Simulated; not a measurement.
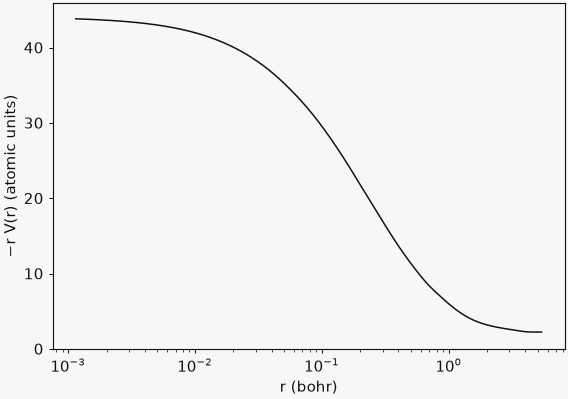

The ruthenium ion Ru²⁺; electrons: [Kr] 4d6 (high spin). Computed with the in-house radial solver: scalar-relativistic Kohn-Sham, BP86, spin-polarised, spherical densities, point nucleus.

The plot shows the screened charge −r V(r) of the Kohn-Sham potential of spin up.

**Describe it and give its main numbers.**

Close to the nucleus it reaches 43.8, near the nuclear charge 44. It falls through 23, midway between the nuclear and the ionic charge, at r = 0.18 bohr, and stands at 2.24 at the end of the plot (r = 5.4 bohr); the net charge is +2. The exact potential would level off one unit above the net charge.

Time and hardware: the run behind this took 0.19 s on one thread of Arm Neoverse V2. The host was shared, so the time is rough.
